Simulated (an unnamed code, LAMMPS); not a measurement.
# Glassy CaAl2SiO6 (130 atoms): cheaper and dearer calculations compared

One fixed geometry of glassy CaAl2SiO6 (130 atoms) is solved on a ladder of settings. A setting counts as converged where the r.m.s. difference of forces stays under 1 % of the r.m.s. force.

Main program and level: unnamed code; Kohn-Sham DFT, PBE, PAW (set soft_2), plane waves.

Measured values to set the calculation against. A Ca0.33Al0.67Si0.33O2 glass plate was measured by high-energy x-ray diffraction at 20 K and the Si-O distance was fitted in the PDF (“Polyhedral units and network connectivity in calcium aluminosilicate glasses from high-energy x-ray diffraction”, 2000, arxiv:cond-mat/0007490): nearest Si–O distance 1.6 Å; nearest Al–O distance 1.75 Å; number of O about Al 3.95; nearest Ca–O distance 2.34 Å; number of O about Ca 5.3.

## Step 1: The structure

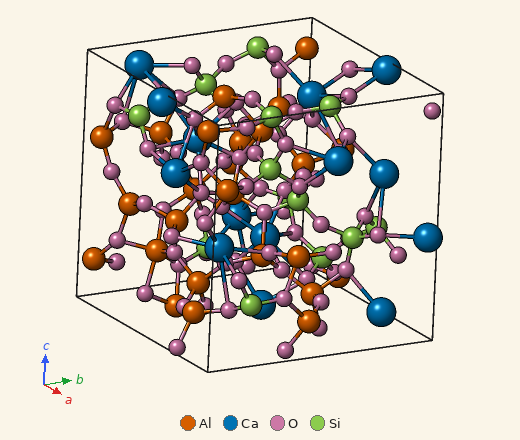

Start, viewed slightly off an axis; aluminium orange, calcium blue, oxygen pink, silicon green. Bonds to atoms that aren't drawn are left out. Some periodic images of atoms are drawn too.

The cell holds 130 atoms: 26 Al, 13 Ca, 78 O and 13 Si. Cell: a = 11.756 Å, b = 11.756 Å, c = 11.756 Å, α = 90.0°, β = 90.0°, γ = 90.0°. 130 atoms (26 Al, 13 Ca, 78 O, 13 Si) placed at random at 2.9 g/cm³, melted at 4500 K for 20 ps at fixed volume with the Morse and Coulomb pair potential with partial charges (Pedone, Malavasi, Menziani, Cormack and Segre, J. Phys. Chem. B 110, 11780 (2006)). Quenched from 4500 K to 300 K at 10 K/ps and fixed volume, held 5 ps.

Limits known from the start: The quench rate of 10 K/ps is orders of magnitude faster than experiment, which tends to freeze in extra defects. The network of bonds at the start is that of the classical potential that made the cell, and needn't be the one that DFT or experiment would give. The Brillouin zone is sampled at Γ only, in a cell whose shortest periodic width is 12 Å.

## Step 2: How the cell was made

A classical potential supplies the starting structure, since it reaches far longer times than DFT.

This step: classical MD, Morse and Coulomb pair potential with partial charges (Pedone, Malavasi, Menziani, Cormack and Segre, J. Phys. Chem. B 110, 11780 (2006)) (LAMMPS 22 Jul 2025 - Update 4).

Input file in.lmp:

```
# melt-quench of Al26Ca13O78Si13
units metal
atom_style charge
boundary p p p
region box block 0 11.7561 0 11.7561 0 11.7561
create_box 4 box
mass 1 26.9815   # Al
mass 2 40.0780   # Ca
mass 3 15.9990   # O
mass 4 28.0850   # Si
create_atoms 1 random 26 200328 NULL overlap 1.5 maxtry 2000
create_atoms 2 random 13 200335 NULL overlap 1.5 maxtry 2000
create_atoms 3 random 78 200342 NULL overlap 1.5 maxtry 2000
create_atoms 4 random 13 200349 NULL overlap 1.5 maxtry 2000
pair_style hybrid/overlay pedone 5.5 coul/long 8.0
pair_coeff * * coul/long
pair_coeff 1 3 pedone 0.361581 1.900442 2.164818 0.9   # Al-O
pair_coeff 2 3 pedone 0.030211 2.241334 2.923245 5   # Ca-O
pair_coeff 3 3 pedone 0.042395 1.379316 3.618701 22   # O-O
pair_coeff 3 4 pedone 0.340554 2.006700 2.100000 1   # Si-O
set type 1 charge 1.8
set type 2 charge 1.2
set type 3 charge -1.2
set type 4 charge 2.4
kspace_style pppm 1.0e-4
neigh_modify delay 0 every 1 check yes
thermo_style custom step time temp pe press density
thermo_modify norm yes
timestep 0.002
thermo 100
min_style cg
minimize 1e-4 1e-4 200 2000
reset_timestep 0
velocity all create 4500 200329 mom yes dist gaussian
# [... 11 lines left out ...]
fix md all nvt temp 4500 300 0.2
run 210000 post no
unfix md
thermo 1250
fix md all nvt temp 300 300 0.2
run 2500 post no
unfix md
write_dump all custom glass.dump id type xs ys zs modify sort id
```

On the command line:

```
$ lmp -in in.lmp -log none -nocite
```

Numbers of over 12 decimals in the logs are rounded to 6 here.

The program printed:

```text
LAMMPS (22 Jul 2025 - Update 4)
Created orthogonal box = (0 0 0) to (11.7561 11.7561 11.7561)
Created 26 atoms
Created 13 atoms
Created 78 atoms
Created 13 atoms
PPPM initialization ...
  G vector (1/distance) = 0.37533985
  grid = 12 12 12
  estimated relative force accuracy = 7.6430251e-05
   Step          Time           Temp          PotEng         Press         Density
         0   0              0             -2.3344976      745657.71      2.897998
        93   0.186          0             -13.44373      -16864.149      2.897998
Minimization stats:
  Stopping criterion = energy tolerance
  Energy initial, next-to-last, final =
      -2.3344976183082   -13.442628422469  -13.4437299282894
  Force two-norm initial, final = 317.06077 2.620834
  Iterations, force evaluations = 93 119
   Step          Time           Temp          PotEng         Press         Density
[... 7 lines left out ...]
      3332   6.664          4332.9101     -12.799967      56932.895      2.897998
      4998   9.996          4509.4277     -12.817295      86714.611      2.897998
      6664   13.328         4192.6422     -12.796434      115757.46      2.897998
      8330   16.66          3964.2083     -12.839176      87405.104      2.897998
      9996   19.992         4769.2564     -12.777971      119636.92      2.897998
[... 1 line left out ...]
   Step          Time           Temp          PotEng         Press         Density
[... 12 lines left out ...]
   Step          Time           Temp          PotEng         Press         Density
    221000   442            302.50901     -13.5209       -27479.331      2.897998
    221250   442.5          288.83731     -13.528526     -40223.664      2.897998
    222500   445            300.95692     -13.52701      -37522.395      2.897998
    223500   447            303.70115     -13.520483     -30163.55       2.897998
```

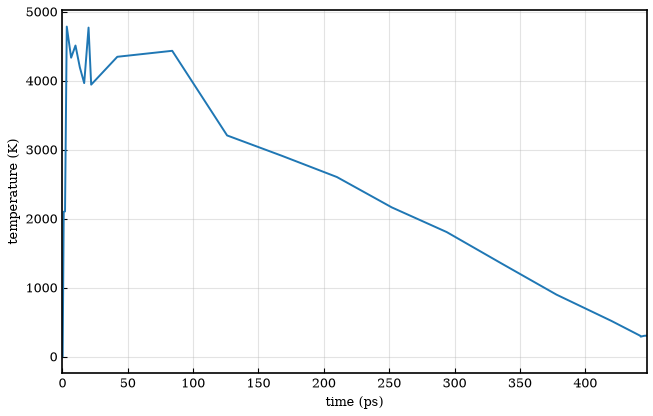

Temperature against time.

## Step 3: Plane-wave single point

The first run fixes the reference, at a cutoff of 420 eV.

Input file input.yaml:

```yaml
crystal:
  lattice:
    - [11.7561, 0.0, 0.0]
    - [0.0, 11.7561, 0.0]
    - [0.0, 0.0, 11.7561]
  atoms:
    - { symbol: Al, position: [0.23093, 0.36923, 0.4575] }
    - { symbol: Al, position: [0.30399, 0.26528, 0.02212] }
    - { symbol: Al, position: [0.30872, 0.9834, 0.04934] }
    - { symbol: Al, position: [0.10475, 0.60583, 0.49508] }
    - { symbol: Al, position: [0.22768, 0.08362, 0.43381] }
    - { symbol: Al, position: [0.27843, 0.18349, 0.2481] }
    - { symbol: Al, position: [0.55475, 0.28589, 0.94307] }
    - { symbol: Al, position: [0.08782, 0.02825, 0.66899] }
    - { symbol: Al, position: [0.86694, 0.13193, 0.67791] }
    - { symbol: Al, position: [0.73262, 0.61437, 0.15614] }
    - { symbol: Al, position: [0.1283, 0.79244, 0.69987] }
    - { symbol: Al, position: [0.69072, 0.40768, 0.32577] }
    - { symbol: Al, position: [0.97482, 0.45846, 0.13877] }
    - { symbol: Al, position: [0.96399, 0.40483, 0.40423] }
    - { symbol: Al, position: [0.08993, 0.9282, 0.9123] }
    - { symbol: Al, position: [0.49919, 0.37943, 0.52224] }
    - { symbol: Al, position: [0.46993, 0.14971, 0.4312] }
    - { symbol: Al, position: [0.46573, 0.70895, 0.58644] }
    - { symbol: Al, position: [0.5169, 0.48401, 0.76822] }
    - { symbol: Al, position: [0.34836, 0.95369, 0.58116] }
    - { symbol: Al, position: [0.51915, 0.22917, 0.18556] }
    - { symbol: Al, position: [0.84019, 0.05053, 0.91926] }
    - { symbol: Al, position: [0.73343, 0.08596, 0.1507] }
    - { symbol: Al, position: [0.07993, 0.29675, 0.64949] }
    - { symbol: Al, position: [0.30652, 0.51968, 0.65077] }
    - { symbol: Al, position: [0.10284, 0.0083, 0.18326] }
    - { symbol: Ca, position: [0.93698, 0.58061, 0.76081] }
    - { symbol: Ca, position: [0.58874, 0.06424, 0.67219] }
    - { symbol: Ca, position: [0.99172, 0.96423, 0.41806] }
    - { symbol: Ca, position: [0.02786, 0.68497, 0.2477] }
    - { symbol: Ca, position: [0.57306, 0.99807, 0.96354] }
    - { symbol: Ca, position: [0.82767, 0.85474, 0.6397] }
    [... 92 atom lines left out ...]
    - { symbol: Si, position: [0.63791, 0.9454, 0.3538] }
    - { symbol: Si, position: [0.76221, 0.38187, 0.6995] }
    - { symbol: Si, position: [0.21984, 0.44427, 0.20798] }
    - { symbol: Si, position: [0.96119, 0.20399, 0.23365] }
    - { symbol: Si, position: [0.45927, 0.81602, 0.19394] }
    - { symbol: Si, position: [0.29332, 0.75456, 0.39328] }
kpoints:
  mp_grid: { grid: [1, 1, 1] }
hamiltonian:
  xc: pbe
scf:
  occupations: { method: fermi_dirac, width: 0.05 }
output:
  forces: true
  stress: true
  populations: true
  dos:
    method: { smearing: { sigma: 0.15 } }
    de: 0.1
    projected: { site_lists: { Al: [Al], Ca: [Ca], O: [O], Si: [Si] } }
  eigenvalues: true
  write_density: true
  write_potential: true
  volumetric_format: npy
```

On the command line:

```
$ dft run input.yaml --threads 8 --pin off --max-ram 15872MiB --backend cpu --events-out ev --progress --plain --runs-dir out
```

The program printed:

```text
Engine: dft, aarch64-unknown-linux-gnu
Pseudopotentials: kind: paw
Pseudopotential: Al, paw, valence charge 3, recommended cutoff 420 eV (normal), Al.paw
Pseudopotential: Ca, paw, valence charge 10, recommended cutoff 420 eV (normal), Ca.paw
Pseudopotential: O, paw, valence charge 6, recommended cutoff 420 eV (normal), O.paw
Pseudopotential: Si, paw, valence charge 4, recommended cutoff 420 eV (normal), Si.paw
[... 5 lines on functional and potentials left out ...]
Crystal: 130 atoms, lattice volume = 1624.762 Å³
Basis set: ecut = 420 eV, 31559 PW (Γ), exchange–correlation on 160×160×160 points (8 copies of the dense FFT grid, shifted against one another)
Bands: 494, of which v1, the nominal top of the filled ones, is band 364 counted from 1 (363 counted from 0)
Symmetry: 1 space group operations
Space group: P1 (ITA 1), of the structure as read, at distance tolerance 1.2e-4 Å
k-points: 1
[... 9 lines on functional and potentials left out ...]
Initial density: superposition of atomic densities (neutral atoms: chi_scale 0, normalization atom), corrected by the library's trained network
Initial wavefunctions: pseudopotential atomic-orbital guess
Functional: x = pbe(κ = 0.804, μ = 0.219515), c = pbe(β = 0.066725)
SCF iter   1: F=—  HF=-90289.048269 eV  |F-HF|=—  |Δ(HF+E_count)|=         —  Δρ=2.17e-3  dr2=1.24e-1  ethr=1.77e-3  ⟨swp⟩=7.0  Hψ=2379  notcnv=0  defer=99
preconditioner: auto → Resta (q_TF=auto, 2.387 Å⁻¹)  ε∞=3.5  [insulator: Δε(μ)=3.462 eV  Ē_g=15.361 eV  σ=0.050 eV  W_gap=1.00  n_scr=364 (ndim 8)  ℏωp=24.4 eV  f_vac=0.055  D(μ)=0.00/eV (n_scr^D=0)  ε∞_Penn≈3.5]
SCF iter   2: F=—  HF=-90289.041169 eV  |F-HF|=—  |Δ(HF+E_count)|=   7.10e-3  Δρ=1.20e-3  dr2=3.08e-2  ethr=1.71e-5  ⟨swp⟩=2.0  Hψ=908  notcnv=0  defer=109
SCF iter   3: F=—  HF=-90289.042559 eV  |F-HF|=—  |Δ(HF+E_count)|=   1.39e-3  Δρ=5.53e-4  dr2=8.80e-3  ethr=4.23e-6  ⟨swp⟩=2.0  Hψ=621  notcnv=0  defer=109
SCF iter   4: F=—  HF=-90289.042048 eV  |F-HF|=—  |Δ(HF+E_count)|=   5.11e-4  Δρ=1.92e-4  dr2=7.27e-4  ethr=1.21e-6  ⟨swp⟩=2.0  Hψ=615  notcnv=0  defer=109
SCF iter   5: F=—  HF=-90289.042089 eV  |F-HF|=—  |Δ(HF+E_count)|=   4.10e-5  Δρ=1.10e-4  dr2=1.90e-4  ethr=9.98e-8  ⟨swp⟩=2.0  Hψ=637  notcnv=0  defer=109
SCF iter   6: F=—  HF=-90289.042117 eV  |F-HF|=—  |Δ(HF+E_count)|=   2.78e-5  Δρ=4.77e-5  dr2=3.42e-5  ethr=2.61e-8  ⟨swp⟩=2.0  Hψ=663  notcnv=0  defer=109
SCF iter   7: F=—  HF=-90289.041692 eV  |F-HF|=—  |Δ(HF+E_count)|=   4.24e-4  Δρ=1.55e-5  dr2=3.88e-6  ethr=4.70e-9  ⟨swp⟩=2.0  Hψ=858  notcnv=0  defer=121
SCF iter   8: F=—  HF=-90289.041695 eV  |F-HF|=—  |Δ(HF+E_count)|=   2.41e-6  Δρ=9.98e-6  dr2=1.46e-6  ethr=5.34e-10  ⟨swp⟩=2.0  Hψ=674  notcnv=0  defer=121
SCF iter   9: F=-90289.041695 eV  HF=-90289.041695 eV  |F-HF|=4.04e-8  |Δ(HF+E_count)|=   2.48e-7  Δρ=2.38e-6  dr2=9.30e-8  ethr=1.37e-11  ⟨swp⟩=19.0  Hψ=4479  notcnv=0
SCF 1 converged in 9 iterations: F = -90289.041695 eV  dr2 = 9.30e-8
  greatest PAW one-centre occupation: 0.995 electrons in one spin orbital (limit 2), on the Ca atom at site 37 (counted from 0), in its partial waves of l = 0
SCF converged after 9 iterations
Free energy (F): -90289.041695 eV
Harris-Foulkes:  -90289.041695 eV  (|F-HF|=4.04e-8)
Internal energy: -90289.041695 eV  (E = F + TS)
E sigma→0 (E₀):  -90289.041695 eV
Fermi energy:    6.930247 eV
--- Per-component energies (eV) ---
  E_band       = -3090.054770
  E_kinetic    = 18787.596717
  E_local      = -43628.411434  (includes V_loc(G=0)·N_el)
  E_nonlocal   = 5153.305152
  E_hartree    = 15739.839412
  E_xc         = -9389.246643
  E_vxc        = -11058.890153  (∫ρ·V_xc dr)
  E_paw        = -42370.610271  (= ΣΔE_a)
  E_vpaw       = -3823.524015  (= ΣTr[D̂ρ^β])
  E_aug_tail   = 0.197314  (compensation charges beyond the density's cutoff)
  E_ewald      = -34581.711943
  E_smearing   = -0.000000  (= −TS)
  E_closure    = -0.000000  (closes the sum)
  Σ components = -90289.041695   (vs F -90289.041695, Δ=0.00e0)
--- Forces (eV/Å), atoms counted from 1 ---
  atom   1  Al     1.18916786    -0.41897062     0.98053366
  atom   2  Al     1.26357653    -0.29611423    -0.11141482
  atom   3  Al    -1.97773905     1.24152838    -0.78958161
  atom   4  Al    -1.08906036    -0.78867677     0.22485204
  atom   5  Al    -0.95630135     1.24668704    -0.93952736
  atom   6  Al    -0.47152902     0.21128536    -0.49139763
  atom   7  Al     0.49289705     1.49689383     0.04290182
  atom   8  Al     0.47100639    -0.40258739     2.68934239
  atom   9  Al    -0.34996086     0.28342651    -1.18108321
  atom  10  Al     1.61353292    -0.27194732     1.25821253
  atom  11  Al    -0.92472204     0.98685372    -0.95123456
  atom  12  Al     0.65277737    -3.06017723     1.07664065
  atom  13  Al    -1.20249878    -2.26036428    -0.03092876
  atom  14  Al    -2.18041431    -0.98749838    -2.48238806
[...]
atom 129  Si    -1.36205157    -0.82469915     1.94450475
  atom 130  Si     2.50413238    -1.59397862     0.73036444
  max |Σ_I F_I| component: 1.67e-4 eV/Å
--- Stress (GPa, compression-positive) ---
        6.261668       0.310256      -1.175390
        0.310262       4.251947      -1.144358
       -1.175397      -1.144362       5.400617
  P = ⅓ Tr σ = 5.3047 GPa (53.047 kbar)
--- Band table (eV) ---
  k-point 0: bands = ["-35.4042", "-34.8727", "-34.7346", "-34.6220", [... 478 levels ...], "14.2332", "14.2733", "14.2952", "14.3545", "14.3789", "14.3974", "14.4197", "14.4566", "14.4961", "14.5357", "14.5572", "14.5812"]
--- Löwdin populations: 130 sites ---
  site symbol       q [e]
     0     Al      1.7132
     1     Al      1.7459
     2     Al      1.6683
[...]
129     Si      2.2940
  spilling = 0.011825 (of n_electrons = 728.000000)
```

Wall time 21 s (8 threads of Arm Neoverse V2, shared host); peak memory 2.4 GiB.

The run gave:

- free energy: -90289.0417 eV
- free energy per atom: -694.5311 eV/atom
- SCF cycles: 9
- pressure: 5.305 GPa
- r.m.s. force component: 1.27 eV/Å
- longest force: 4.208 eV/Å
- Fermi energy: 6.93 eV
- gap (highest filled to lowest empty level): 3.404 eV
- spilling of the projection: 0.01183

The r.m.s. force component of 1.3 eV/Å and the pressure of 5.3 GPa set the scale for the differences below.

## Step 4: Support functions high

With localised support functions most steps grow linearly with size, though the diagonalisation grows faster unless the density matrix is cut; this run measures error and cost at this size. Besides, the program derives a nominal cutoff of 631 eV for this run, against the reference's 420.

This step: Kohn-Sham DFT, PBE, PAW (set soft_2), localised support functions (high) (unnamed code).

input.yaml, the sections that differ from step 3:

```yaml
scf:
  occupations: { method: fermi_dirac, width: 0.05 }
  eigensolver: { kind: { support_functions: { accuracy: high } } }
  max_iter: 150
output:
  forces: true
  stress: true
  populations: true
  dos:
    method: { smearing: { sigma: 0.08 } }
    de: 0.1
    projected: { site_lists: { Al: [Al], Ca: [Ca], O: [O], Si: [Si] } }
  eigenvalues: true
# crystal, kpoints, hamiltonian: as in step 3
```

The program printed:

```text
Warning: scf.eigensolver.kind.support_functions: disabling space-group detection — the functions' gradient is summed over unrotated k-points, so no spatial operation reduces the k-mesh or symmetrises the density; time reversal is kept, so that k and −k are solved as one point where they differ and the mesh holds both, and exact exchange and, on two spinor components, a DFT+U term hold to it where the run has them: [...]
Warning: basis.ecutwfc = 631 eV, auto-derived: no grid that the accuracy of the support functions lays serves the files at the lower one that their records recommend; a deck with other species or settings can derive another value
settings of this run that can trade accuracy for cost: scf.eigensolver.kind.support_functions [...]
[...]
Crystal: 130 atoms, lattice volume = 1624.762 Å³
Basis set: ecut = 631 eV, 58269 PW (Γ), exchange–correlation on 240×240×240 points (8 copies of the dense FFT grid, shifted against one another)
Bands: 437, of which v1, the nominal top of the filled ones, is band 364 counted from 1 (363 counted from 0)
Symmetry: 1 space group operations
k-points: 1
[...]
SCF iter   1: F=—  HF=-90271.927446 eV  |F-HF|=—  |Δ(HF+E_count)|=         —  Δρ=1.08e-1  dr2=2.18e2  ethr=1.00e-1
[...]
SCF iter  20: F=—  HF=-90289.670213 eV  |F-HF|=—  |Δ(HF+E_count)|=   4.76e-4  Δρ=1.49e-6  dr2=3.42e-8  ethr=6.50e-12  κ⁻¹=2.6e-4(r=7)
SCF iter  21: F=-90289.670367 eV  HF=-90289.670367 eV  |F-HF|=2.21e-9  |Δ(HF+E_count)|=   1.54e-4  Δρ=4.47e-7  dr2=5.78e-9  ethr=4.70e-12
SCF 1 converged in 21 iterations: F = -90289.674500 eV  dr2 = 5.78e-9
[...]
output.dos: on the support functions the solved levels are converged up to 4.454 eV from the Fermi level, so that the curves end at 3.964 eV, below the run's highest bands: a larger scf.n_extra_bands or scf.max_iter (beside forces or a stress its default or more) can extend them
SCF converged after 21 iterations
Stability not checked: this state was not tested for a lower state beside it, because the mixer in use, unlike msr1, does not test its closes by its own steps (another_mixer; see scf.mixing.algorithm and scf.lower_state_search)
Free energy (F): -90289.674500 eV
[...]
Internal energy: -90289.674500 eV  (E = F + TS)
E sigma→0 (E₀):  -90289.674500 eV
Fermi energy:    6.930318 eV
[...]
Σ components = -90289.674500   (vs F -90289.674500, Δ=0.00e0)
--- Forces (eV/Å), atoms counted from 1 ---
  atom   1  Al     1.18950554    -0.41884209     0.98106203
  atom   2  Al     1.26363651    -0.29640239    -0.11087382
  atom   3  Al    -1.97892392     1.24168398    -0.79050659
  atom   4  Al    -1.08907447    -0.78895729     0.22495238
[...]
atom 130  Si     2.50428656    -1.59439977     0.73041383
  max |Σ_I F_I| component: 3.12e-4 eV/Å
--- Stress (GPa, compression-positive) ---
        6.266059       0.310602      -1.175097
        0.310608       4.255222      -1.144626
       -1.175104      -1.144629       5.403854
  P = ⅓ Tr σ = 5.3084 GPa (53.084 kbar)
--- Band table (eV) ---
[...]
--- Löwdin populations: 130 sites ---
  site symbol       q [e]
     0     Al      1.7139
     1     Al      1.7467
     2     Al      1.6689
[...]
129     Si      2.2946
  spilling = 0.011868 (of n_electrons = 728.000000)
[...]
```

The job ended after 11 min (8 threads; peak memory 14 GiB).

The program notes that the band table was not solved further than the SCF left it, no search for missed states was made and it switched symmetry off.

Keys that differ from the reference: support_functions.accuracy = "high" and scf.max_iter = 150.

Forces differ from the reference by 0.66 meV/Å r.m.s., 0.052 % of their size, well within a tolerance of 1 %; the energy by -4.9 meV/atom. It took 11 min and 21 cycles; the reference's time can't be set against it, since the two runs asked for unlike analyses.

[end of part 1 of 3]

[Logs are printed without paths, hosts, clocks, repeated set-up lines and the standing remarks that a program may print on its own settings, such as how far it seeks lower states.]

[Hosts, paths, dates, database ids (printed as entryN), source tags and the programs' standing remarks are cut or masked in the printed files.]
